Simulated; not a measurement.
## Zn$_{32}$CuO$_{32}$: geometry relaxation (part 1 of 3)

Zn$_{32}$CuO$_{32}$ (defect cell, 65 atoms in the cell), computed with DFT PBE, scalar-relativistic, plane waves, PAW, spin-polarised.

The structure derives from a Materials Project entry.

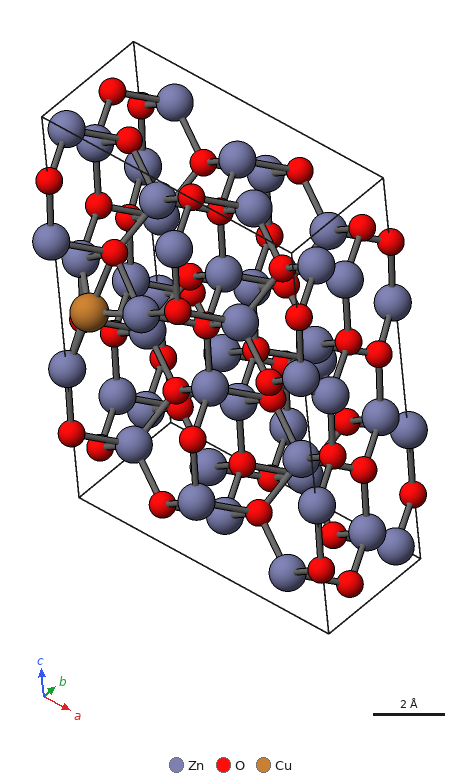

Fig. 1: The starting structure (ball-and-stick view of the cell of the calculation, seen slightly off an axis). An atom can appear more than once, as a periodic image. Near neighbours in the periodic cell (some may lie outside the picture): Zn has 4 O at 1.91 to 2.08 Å; Zn has 1 Cu at 1.84 to 1.90 Å and 4 O at 1.83 to 2.08 Å; O has 4 Zn at 1.91 to 2.08 Å; O has 1 Cu at 1.88 to 1.95 Å and 4 Zn at 1.83 to 2.08 Å; Cu has 3 O at 1.88 to 1.95 Å and 3 Zn at 1.84 to 1.90 Å.

**The input**
```yaml
crystal:
  lattice:
    - [5.51757, 5.51757, -3.258779]
    - [-5.51757, 5.51757, 3.258779]
    - [5.51757, -5.51757, 9.776337]
  atoms:
    - { symbol: Zn, position: [0.181973, 0.170493, 0.170493] }
    - { symbol: Zn, position: [0.181973, 0.420493, 0.420493] }
    - { symbol: Zn, position: [0.681973, 0.670493, 0.170493] }
    - { symbol: Zn, position: [0.181973, 0.670493, 0.670493] }
    - { symbol: Zn, position: [0.181973, 0.920493, 0.920493] }
    - { symbol: Zn, position: [0.6823802098, 0.9186488736, 0.4244150318] }
    - { symbol: Zn, position: [0.681973, 0.170493, 0.670493] }
    - { symbol: Zn, position: [0.681973, 0.420493, 0.920493] }
    - { symbol: Zn, position: [0.818027, 0.329507, 0.329507] }
    - { symbol: Zn, position: [0.818027, 0.579507, 0.579507] }
    - { symbol: Zn, position: [0.318027, 0.829507, 0.329507] }
    - { symbol: Zn, position: [0.818027, 0.829507, 0.829507] }
    - { symbol: Zn, position: [0.818027, 0.079507, 0.079507] }
    - { symbol: Zn, position: [0.3069964697, 0.0771111723, 0.5762236354], spin: 0.5 }
    - { symbol: Zn, position: [0.318027, 0.329507, 0.829507] }
    - { symbol: Zn, position: [0.318027, 0.579507, 0.079507] }
    - { symbol: Zn, position: [0.5, 0.988521, 0.170493] }
    - { symbol: Zn, position: [0.5, 0.238521, 0.420493] }
    - { symbol: Zn, position: [0.0, 0.488521, 0.170493] }
    - { symbol: Zn, position: [0.5, 0.488521, 0.670493] }
    - { symbol: Zn, position: [0.5, 0.738521, 0.920493] }
    - { symbol: Zn, position: [-0.0024717558, 0.7432013763, 0.4218147664] }
    - { symbol: Zn, position: [-0.0080711027, 0.9913658357, 0.671092939] }
    - { symbol: Zn, position: [0.0, 0.238521, 0.920493] }
    - { symbol: Zn, position: [0.5, 0.261479, 0.079507] }
    - { symbol: Zn, position: [0.5, 0.511479, 0.329507] }
    - { symbol: Zn, position: [0.0, 0.761479, 0.079507] }
    - { symbol: Zn, position: [0.5, 0.761479, 0.579507] }
    - { symbol: Zn, position: [0.5, 0.011479, 0.829507] }
    - { symbol: Zn, position: [-0.0044530939, 0.0183248531, 0.33247898], spin: 0.5 }
    - { symbol: Zn, position: [-0.0024607371, 0.2584848711, 0.5747260097], spin: 0.5 }
    - { symbol: Zn, position: [0.0, 0.511479, 0.829507] }
    - { symbol: O, position: [0.5, 0.012064, 0.329312] }
    - { symbol: O, position: [0.5, 0.262064, 0.579312] }
    - { symbol: O, position: [0.0, 0.512064, 0.329312] }
    - { symbol: O, position: [0.5, 0.512064, 0.829312] }
    - { symbol: O, position: [0.5, 0.762064, 0.079312] }
    - { symbol: O, position: [0.003512361, 0.7714194433, 0.5836719537] }
    - { symbol: O, position: [0.0, 0.012064, 0.829312] }
    - { symbol: O, position: [0.0, 0.262064, 0.079312] }
    - { symbol: O, position: [0.5, 0.487936, 0.170688] }
    - { symbol: O, position: [0.5, 0.737936, 0.420688] }
    - { symbol: O, position: [0.0, 0.987936, 0.170688] }
    - { symbol: O, position: [0.5, 0.987936, 0.670688] }
    - { symbol: O, position: [0.5, 0.237936, 0.920688] }
    - { symbol: O, position: [-0.0063595336, 0.2303655044, 0.4198697954], spin: 0.5 }
    - { symbol: O, position: [0.0, 0.487936, 0.670688] }
    - { symbol: O, position: [0.0, 0.737936, 0.920688] }
    - { symbol: O, position: [0.682753, 0.170688, 0.170688] }
    - { symbol: O, position: [0.682753, 0.420688, 0.420688] }
    - { symbol: O, position: [0.182753, 0.670688, 0.170688] }
    - { symbol: O, position: [0.682753, 0.670688, 0.670688] }
    - { symbol: O, position: [0.682753, 0.920688, 0.920688] }
    - { symbol: O, position: [0.1769722742, 0.918496929, 0.4201196104], spin: 0.5 }
    - { symbol: O, position: [0.1801735637, 0.1681810295, 0.6740985384], spin: 0.5 }
    - { symbol: O, position: [0.182753, 0.420688, 0.920688] }
    - { symbol: O, position: [0.317247, 0.079312, 0.079312] }
    - { symbol: O, position: [0.317247, 0.329312, 0.329312] }
    - { symbol: O, position: [0.817247, 0.579312, 0.079312] }
    - { symbol: O, position: [0.317247, 0.579312, 0.579312] }
    - { symbol: O, position: [0.317247, 0.829312, 0.829312] }
    - { symbol: O, position: [0.8155323968, 0.8301609646, 0.3267299004] }
    - { symbol: O, position: [0.8162469422, 0.0862491115, 0.5781080263] }
    - { symbol: O, position: [0.817247, 0.329312, 0.829312] }
    - { symbol: Cu, position: [0.0857230791, 0.0827124266, 0.5002222354], spin: 0.5 }
magnetization:
  spin_polarized: true
basis:
  ecutwfc: 420
  fft_grid_basis: typed
kpoints:
  mp_grid: { grid: [2, 2, 2] }
hamiltonian:
  xc: pbe
  pseudopotentials: { kind: paw }
scf:
  occupations: { method: gaussian, width: 0.05 }
output:
  forces: true
  stress: false
  eigenvalues: false
  bader: false
  write_density: false
  volumetric_format: npy
  populations: true
relax:
  adjacent_minimum: "off"
  max_steps: 30
  f_tol: 0.05
```

Command:
```bash
dft run input.yaml --threads 8 --pin off --max-ram 16384MiB --backend cpu --events-out ev --progress --plain --runs-dir out
```

**What the program printed**
```
settings of this run that can trade accuracy for cost: output.eigenvalues: false. Do not mix this run's numbers with those of runs without the same settings; the input reference describes each key
Engine: dft, aarch64-unknown-linux-gnu
Pseudopotentials: kind: paw
Pseudopotential: Zn, paw, valence charge 12, recommended cutoff 420 eV (normal), Zn.paw
Pseudopotential: O, paw, valence charge 6, recommended cutoff 420 eV (normal), O.paw
Pseudopotential: Cu, paw, valence charge 19, recommended cutoff 420 eV (normal), Cu.paw
Functional definition: PBE
  parameter kappa = 0.804
  parameter beta = 0.06672455060314922
  exchange = pbe_x(kappa = kappa, mu = beta*pi^2/3)
  correlation = pbe_c(beta = beta)
Crystal: 65 atoms, lattice volume = 793.671 Å³
Basis set: ecut = 420 eV, 15551 PW (Γ), exchange–correlation on 120×120×180 points (8 copies of the dense FFT grid, shifted against one another)
Bands: 365, of which v1, the nominal top of the filled ones, is band 298 counted from 1 (297 counted from 0)
Symmetry: 1 space group operations
Space group: P1 (ITA 1), of the structure as read, at distance tolerance 9.3e-5 Å
Magnetic group: BNS 1.1 (UNI 1), of the structure as read, at distance tolerance 9.3e-5 Å
k-points: 8
Non-local potential: Zn, projectors of the file, l = 0: 2, l = 1: 2, l = 2: 3, l = 3: 1
Non-local potential: O, projectors of the file, l = 0: 2, l = 1: 2, l = 2: 1
Non-local potential: Cu, projectors of the file, l = 0: 3, l = 1: 2, l = 2: 3, l = 3: 1
PAW form: soft (Blöchl's): semilocal exchange-correlation on the pseudo side does not see the compensation charge
PAW one-centre angular grid: Zn, 590 points (default); XC on 64 Gauss nodes
PAW one-centre angular grid: O, 110 points (default); XC on 64 Gauss nodes
PAW one-centre angular grid: Cu, 590 points (default); XC on 64 Gauss nodes
Initial density: superposition of atomic densities (chi_scale 0.1, normalization cell, long waves kept (reshape's long-wave potential 0.39 eV rms))
Starting moments: Σ|m| = 3.5 μB on 7 of 65 sites
Initial wavefunctions: pseudopotential atomic-orbital guess
Functional: x = pbe(κ = 0.804, μ = 0.2195149727645171), c = pbe(β = 0.06672455060314922)
SCF iter   1: F=—  HF=-131008.487768 eV  |F-HF|=—  |Δ(HF+E_count)|=         —  Δρ=5.71e-2 (↑4.74e-2 ↓5.71e-2)  dr2=4.68e1  dr2_m=2.37e0  M=0.497 μB ∫|m|=0.573 μB  β_m=0.30  ethr=3.10e-3  ⟨swp⟩=5.4  Hψ=22833  notcnv=0  defer=175
preconditioner: auto → Resta (q_TF=auto, 2.600 Å⁻¹)  ε∞=6.3  [insulator: Δε(μ)=0.170 eV  Ē_g=13.906 eV  σ=0.050 eV  W_gap=0.98  n_scr=238 (ndim 8)  ℏωp=31.9 eV  f_vac=0.007  D(μ)=0.26/eV (n_scr^D=0)  ε∞_Penn≈6.3]
spin=Collinear: Resta preconditioning applied to the charge; magnetization (m = ρ↑ − ρ↓) channel mixes plain (no charge-response kernel on spin).
SCF iter   2: F=—  HF=-130997.548448 eV  |F-HF|=—  |Δ(HF+E_count)|=    1.09e1  Δρ=3.13e-2 (↑2.64e-2 ↓3.13e-2)  dr2=1.52e1  dr2_m=1.21e0  M=0.475 μB ∫|m|=0.527 μB  β_m=0.30  ethr=3.10e-3  ⟨swp⟩=2.0  Hψ=10990  notcnv=0  defer=994
SCF iter   3: F=—  HF=-130993.496784 eV  |F-HF|=—  |Δ(HF+E_count)|=    4.05e0  Δρ=1.21e-2 (↑1.19e-2 ↓1.21e-2)  dr2=1.87e0  dr2_m=6.51e-1  M=0.300 μB ∫|m|=0.365 μB  β_m=0.30  ethr=2.56e-3  ⟨swp⟩=2.9  Hψ=10868  notcnv=0  defer=979
SCF iter   4: F=—  HF=-130992.721284 eV  |F-HF|=—  |Δ(HF+E_count)|=   7.75e-1  Δρ=8.10e-3 (↑8.10e-3 ↓7.15e-3)  dr2=2.94e-1  dr2_m=3.44e-1  M=0.217 μB ∫|m|=0.281 μB  β_m=0.30  ethr=3.14e-4  ⟨swp⟩=3.1  Hψ=9189  notcnv=0  defer=979
SCF iter   5: F=—  HF=-130993.005262 eV  |F-HF|=—  |Δ(HF+E_count)|=   2.84e-1  Δρ=6.51e-3 (↑6.51e-3 ↓5.26e-3)  dr2=1.52e-1  dr2_m=1.81e-1  M=0.181 μB ∫|m|=0.233 μB  β_m=0.30  ethr=4.94e-5  ⟨swp⟩=2.3  Hψ=10790  notcnv=0  defer=974
SCF iter   6: F=—  HF=-130993.045747 eV  |F-HF|=—  |Δ(HF+E_count)|=   4.05e-2  Δρ=3.76e-3 (↑3.72e-3 ↓3.76e-3)  dr2=1.42e-2  dr2_m=9.56e-2  M=0.155 μB ∫|m|=0.195 μB  β_m=0.30  ethr=2.55e-5  ⟨swp⟩=2.0  Hψ=9273  notcnv=0  defer=974
SCF iter   7: F=—  HF=-130993.044251 eV  |F-HF|=—  |Δ(HF+E_count)|=   1.50e-3  Δρ=2.72e-3 (↑2.68e-3 ↓2.72e-3)  dr2=4.28e-3  dr2_m=5.14e-2  M=0.129 μB ∫|m|=0.161 μB  β_m=0.30  ethr=2.39e-6  ⟨swp⟩=2.0  Hψ=10043  notcnv=0  defer=974
Mixer restart at iter 7: flushing history
spin-set hold released at iteration 7 (site moments contracting): the magnetisation degrees of freedom join the quasi-Newton model from the next iteration; the mixer history was flushed
SCF iter   8: F=—  HF=-130993.052164 eV  |F-HF|=—  |Δ(HF+E_count)|=   7.91e-3  Δρ=2.03e-3 (↑1.96e-3 ↓2.03e-3)  dr2=2.54e-3  dr2_m=2.79e-2  M=0.106 μB ∫|m|=0.132 μB  β_m=0.65  ethr=7.19e-7  ⟨swp⟩=2.0  Hψ=9641  notcnv=0  defer=974
SCF iter   9: F=—  HF=-130993.066839 eV  |F-HF|=—  |Δ(HF+E_count)|=   1.47e-2  Δρ=4.11e-4 (↑4.11e-4 ↓3.97e-4)  dr2=2.29e-3  dr2_m=2.88e-4  M=0.027 μB ∫|m|=0.036 μB  β_m=0.61  ethr=4.27e-7  ⟨swp⟩=2.4  Hψ=9703  notcnv=0  defer=974
SCF iter  10: F=—  HF=-130993.066482 eV  |F-HF|=—  |Δ(HF+E_count)|=   3.57e-4  Δρ=2.23e-4 (↑2.22e-4 ↓2.23e-4)  dr2=6.91e-4  dr2_m=1.36e-4  M=0.020 μB ∫|m|=0.027 μB  β_m=0.66  ethr=3.84e-7  ⟨swp⟩=2.0  Hψ=9754  notcnv=0  defer=974
SCF iter  11: F=—  HF=-130993.066561 eV  |F-HF|=—  |Δ(HF+E_count)|=   7.93e-5  Δρ=1.17e-4 (↑1.17e-4 ↓1.04e-4)  dr2=1.35e-4  dr2_m=2.91e-5  M=0.011 μB ∫|m|=0.014 μB  β_m=0.56  ethr=1.16e-7  ⟨swp⟩=2.0  Hψ=9694  notcnv=0  defer=974
SCF iter  12: F=—  HF=-130993.066525 eV  |F-HF|=—  |Δ(HF+E_count)|=   3.58e-5  Δρ=4.85e-5 (↑4.85e-5 ↓3.80e-5)  dr2=2.69e-5  dr2_m=6.50e-6  M=0.006 μB ∫|m|=0.008 μB  β_m=0.75  ethr=1.05e-8  ⟨swp⟩=2.0  Hψ=19703  notcnv=0
SCF iter  13: F=—  HF=-130993.066552 eV  |F-HF|=—  |Δ(HF+E_count)|=   2.74e-5  Δρ=2.84e-5 (↑1.99e-5 ↓2.84e-5)  dr2=1.28e-5  dr2_m=8.54e-7  M=0.003 μB ∫|m|=0.003 μB  β_m=0.77  ethr=4.51e-9  ⟨swp⟩=3.0  Hψ=15428  notcnv=0
SCF iter  14: F=-130993.066557 eV  HF=-130993.066557 eV  |F-HF|=6.69e-7  |Δ(HF+E_count)|=   4.15e-6  Δρ=9.30e-6 (↑9.30e-6 ↓6.99e-6)  dr2=1.48e-6  dr2_m=7.69e-8  M=0.001 μB ∫|m|=0.001 μB  ethr=2.15e-9  ⟨swp⟩=3.0  Hψ=15098  notcnv=0
WARN: the starting moments were not kept: the SCF closed with an absolute magnetisation of 1.3e-3 μB, where they sum to 3.5 μB in size (7 sites). That is at most 0.1 of that sum. Measured as dr2_m measures the in/out step, that magnetisation stands 4.8e-8 eV from none, at or under the dr2_threshold of 6.3e-5 eV: it is no larger than a step whose dr2_m would equal this threshold. The system may hold no moment; this SCF shows only that its start led to no more than that. To try another start: raise the starting moments (crystal.atoms[].spin, magnetization.per_species, magnetization.initial_magnetization, or on a non-collinear deck that types none of these the spinor_matrix: blocks that start its atoms; where the total moment is fixed, keep their sum and leave initial_magnetization as it is; typed ones take the place of any that the run laid by itself, positive ones on a crystal's lanthanoids without a Hubbard term where scf.initial_density.shell_occupations: [] is typed) or, if the notice of its spin-set hold's release reads "site moments contracting" or "site moments show no strong build", lengthen the hold (scf.mixing.spin_hold: { on: { confirm: 4 } }). Each may lead to a state that holds a moment. A second SCF, from the converged charge density, with the starting moments and any scf.initial_density.shell_occupations laid on it anew, would have followed, and was not run: the deck does not ask for one (magnetization.retry_lost_moments is false, the default). To let it run, set magnetization.retry_lost_moments: true and run the deck again, where that key's refused combinations let it; where memory then withholds it, that run's warning says so.
SCF 1 converged in 14 iterations: F = -130993.066557 eV  dr2 = 1.48e-6
  greatest PAW one-centre occupation: 1.000 electrons in one spin orbital (limit 2), on the Cu atom at site 64 (counted from 0), in its partial waves of l = 1
relax step   1: F+E_penalty+E_count = -130993.06655718 eV  Δ(F+E_penalty+E_count) = +0.000e0 eV  max|allowed force component| = 1.070e1 eV/Å  Δτ_max = 0.0000 Å  (14 SCF iters, dr2 threshold 6.25e-5 eV, accepted)
Initial density: handed on by an earlier stage of this run
Starting moments: Σ|m| = 3.5 μB on 7 of 65 sites; this step starts from the density that it was given
Initial wavefunctions: those handed on with the density
iter 1 solved again at ethr=1.06e-4 eV; its pass at ethr=3.10e-3 eV (dr2=6.33e-1 eV) is discarded
```

A run of the calculation behind this (65 atoms in its input) took 14 min of wall time on 8 threads of Arm Neoverse V2, with a peak memory of 11 GiB. The host was shared, and the program was a development build.
